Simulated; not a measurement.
# Magnetic state of FePt3 (Isoferroplatinum) from several starts, part 2 of 2

A self-consistent run ends on one state, which hangs on the start. Several orders of FePt3 (Isoferroplatinum) are therefore started and their energies compared.

Plane-wave spin-polarised DFT; first run at PBE; each input names its own settings.

So far, largest site moment (μB): step 2 (order 1, typed as ferro +) 3.24; step 3 (run 2 (antiferro q=(0,1/2,1/2) +−)) 3.26.

### Step 4. Run 3 (antiferro q=(0,0,1/2) +−)

Level of this step: PBE; plane-wave spin-polarised DFT, collinear, PAW, self-consistent single point; PAW set soft_1.

The density is converged from the given moments; the state reached depends on that start.

This order needs a doubled cell of 8 atoms.

This run holds the same structure in another cell (b 7.728 → 3.864 Å, c 5.465 → 7.728 Å, α 45.0 → 90.0°).

File input.yaml:

```yaml
crystal:
  lattice:
    - [3.864, 0.0, 0.0]
    - [0.0, 3.864, 0.0]
    - [0.0, 0.0, 7.728]
  atoms:
    - { symbol: Fe, position: [0.0, 0.0, 0.0], spin: 2.8 }
    - { symbol: Fe, position: [0.0, 0.0, 0.5], spin: -2.8 }
    - { symbol: Pt, position: [0.0, 0.5, 0.25] }
    - { symbol: Pt, position: [0.0, 0.5, 0.75] }
    - { symbol: Pt, position: [0.5, 0.0, 0.25] }
    - { symbol: Pt, position: [0.5, 0.0, 0.75] }
    - { symbol: Pt, position: [0.5, 0.5, 0.0] }
    - { symbol: Pt, position: [0.5, 0.5, 0.5] }
magnetization:
  spin_polarized: true
kpoints:
  mp_grid: { grid: [8, 8, 4] }
hamiltonian:
  xc: pbe
  pseudopotentials: { kind: paw, paw: { folder: soft_1 } }
scf:
  occupations: { method: fermi_dirac, width: 0.05 }
  lower_state_search: "off"
checkpoint:
  write: ground.run
  compress: false
  write_wavefunctions: false
  write_every: 100000
```

Launch:

```sh
$ dft run input.yaml --threads 4 --pin off --max-ram 8192MiB --backend cpu --events-out ev --progress --plain --runs-dir out
```

Numbers of over 12 decimals in the logs are rounded to 6 here.

What it wrote:

```text
[...]
Crystal: 8 atoms, lattice volume = 115.383 Å³
Basis set: ecut = 420 eV, 2281 PW (Γ)
Bands: 88, of which v1, the nominal top of the filled ones, is band 70 counted from 1 (69 counted from 0)
Symmetry: 16 space group operations
[...]
k-points: 45 of 256
[...]
Starting moments: Σ|m| = 5.6 μB on 2 of 8 sites
[...]
Free energy (F): -84110.850748 eV
[...]
Internal energy: -84110.795748 eV  (E = F + TS)
E sigma→0 (E₀):  -84110.823248 eV
Entropy (-TS):   -0.055000 eV (-6.875 meV/atom)
Fermi energy:    22.224696 eV
[...]
[key lines of the parts left out:]
SCF converged after 23 iterations
Magnetization: 0.0000 μB (70.0000 up, 70.0000 down)
```

Elapsed: 14 s, on 4 threads of Intel Xeon Platinum 8488C (Sapphire Rapids), shared host; peak memory 0.94 GiB.

Site moment by atom:

```csv
atom,site moment (μB)
Fe1,3.29
Fe2,-3.29
Pt3,0.00
Pt4,0.00
Pt5,0.00
Pt6,0.00
Pt7,0.15
Pt8,-0.15
```

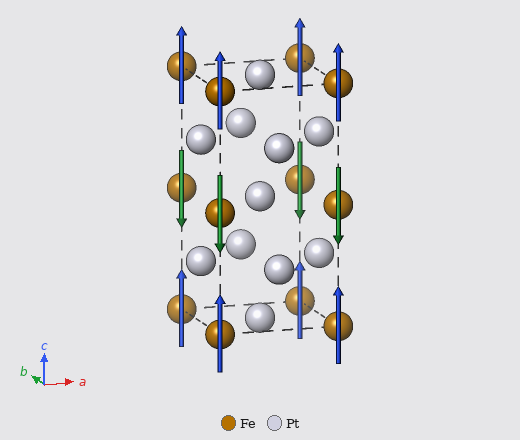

Site moment as arrows, the longest 3.29 μB. Up and down stand for the sign. Arrows give size and sign along the axis of quantisation, drawn up and down the page. The two directions have two colours. Some periodic images of atoms are drawn too.

The run ends antiferromagnetic, with moments up to 3.29 μB, 19.2 meV an atom below the first run in free energy.

### Step 5. Start 4: antiferro q=(1/2,1/2,1/2) +−

This order needs a doubled cell of 8 atoms.

This run holds the same structure in another cell (a 3.864 → 7.728 Å, b 3.864 → 5.465 Å, c 7.728 → 5.465 Å, α 90.0 → 60.0°, β 90.0 → 45.0°, γ 90.0 → 45.0°).

input.yaml, the sections that differ from step 4:

```yaml
crystal:
  lattice:
    - [7.728, 0.0, 0.0]
    - [3.864, 3.864, 0.0]
    - [3.864, 0.0, 3.864]
  atoms:
    - { symbol: Fe, position: [0.0, 0.0, 0.0], spin: 2.8 }
    - { symbol: Fe, position: [0.5, 0.0, 0.0], spin: -2.8 }
    - { symbol: Pt, position: [0.5, 0.5, 0.5] }
    - { symbol: Pt, position: [0.0, 0.5, 0.5] }
    - { symbol: Pt, position: [0.0, 0.0, 0.5] }
    - { symbol: Pt, position: [0.5, 0.0, 0.5] }
    - { symbol: Pt, position: [0.0, 0.5, 0.0] }
    - { symbol: Pt, position: [0.5, 0.5, 0.0] }
kpoints:
  mp_grid: { grid: [4, 8, 8] }
# magnetization, hamiltonian, scf, checkpoint: as in step 4
```

What it wrote:

```text
[...]
Crystal: 8 atoms, lattice volume = 115.383 Å³
Basis set: ecut = 420 eV, 2229 PW (Γ)
Bands: 88, of which v1, the nominal top of the filled ones, is band 70 counted from 1 (69 counted from 0)
Symmetry: 48 space group operations
[...]
k-points: 19 of 256
[...]
Starting moments: Σ|m| = 5.6 μB on 2 of 8 sites
[...]
Free energy (F): -84110.680692 eV
[...]
Internal energy: -84110.624502 eV  (E = F + TS)
E sigma→0 (E₀):  -84110.652597 eV
Entropy (-TS):   -0.056189 eV (-7.024 meV/atom)
Fermi energy:    22.207473 eV
[...]
[key lines of the parts left out:]
SCF converged after 20 iterations
Magnetization: 0.0000 μB (70.0000 up, 70.0000 down)
```

Wall time 7.7 s (4 threads); peak memory 0.79 GiB; 28 s of CPU time.

The run ends antiferromagnetic, with moments up to 3.34 μB, 2.05 meV an atom above the first run in free energy.

### Step 6. Ranking

Lowest of the starts tried; no proof of the ground state. Ranking, by row:

```csv
typed order,final state,order kept,energy over the lowest (meV an atom),energy (meV a magnetic atom),largest moment (μB),net moment (μB a cell),atoms
"antiferro q=(0,1/2,1/2) +-",antiferromagnetic,yes,0,0,3.257,0,8
"antiferro q=(0,0,1/2) +-",antiferromagnetic,yes,5.062,20.25,3.29,0,8
ferro +,ferromagnetic,yes,24.27,97.09,3.239,4.217,4
"antiferro q=(1/2,1/2,1/2) +-",antiferromagnetic,yes,26.32,105.3,3.341,0,8
```

### Step 7. Check by the couplings

Couplings from a run on the lowest state (constrained moments), the nearest shells, then any above a tenth of the largest J:

```csv
pair,distance (Å),mean J (meV),range within the shell (meV)
Fe–Fe,3.86,1.07,4.8
Fe–Fe,5.46,-5.76,4.1
Fe–Fe,6.69,0.683,0
Fe–Fe,7.73,1.17,0.96
Fe–Fe,8.64,0.0896,0.86
Fe–Fe,9.46,0.298,0.57
```

With E = −Σ J e·e over ordered pairs, summed pair by pair out to 10.93 Å, the orders cost (meV a magnetic atom):

```csv
typed order,self-consistent,from the couplings
"antiferro q=(0,1/2,1/2) +-",0.0,0.0
"antiferro q=(0,0,1/2) +-",20.2,-15.4
ferro +,97.1,61.2
"antiferro q=(1/2,1/2,1/2) +-",105.3,89.3
```

### Step 8. Results

| Quantity | Value |
| --- | --- |
| lowest state found | antiferromagnetic (typed antiferro q=(0,1/2,1/2) +−) |
| largest site moment in that state | 3.26 μB |
| net moment a cell in that state | 0 μB |
| next state | antiferromagnetic, 20.2 meV a magnetic atom higher |

Of the runs that finished, the antiferromagnetic state from the start «antiferro q=(0,1/2,1/2) +−» lies lowest, with moments up to 3.26 μB, 20 meV a magnetic atom below the next, another antiferromagnetic state. The moments on Fe change by no more than 4 % between the orders, so they keep their size. A coupling run on the lowest state with moments reads a negative rotation (-24 meV a cell at q = (0.00, 0.00, -0.50) of its cell, a point of a coarse mesh), so another order, collinear or not, may lie lower; for orders in the ranking the self-consistent energies outweigh this reading. The couplings rank the orders otherwise than the self-consistent runs; why was not tested.

To bear in mind: Only free energies at a smearing of 0.05 eV are compared; with states at the Fermi level the differences shift at zero width. Only 4 distinct collinear end states were compared; further patterns, canted and longer-period orders are not in the ranking. The cell is a database entry; whether it is the phase that this substance takes at low temperature was not checked, so the results belong to this structure alone. The program's own search for lower states was off in the run that this rests on.

[Logs and program files are shortened in this print: banners, set-up blocks, solver, clock and traceback lines can be left out without a mark of their own.]

[Logs are printed without paths, hosts, clocks, repeated set-up lines and the standing remarks that a program may print on its own settings, such as how far it seeks lower states.]

[Hosts, paths, dates, database ids (printed as entryN), source tags and the programs' standing remarks are cut or masked in the printed files.]

[Where a cell is said to come from a database of computed structures, the database is the Materials Project.]
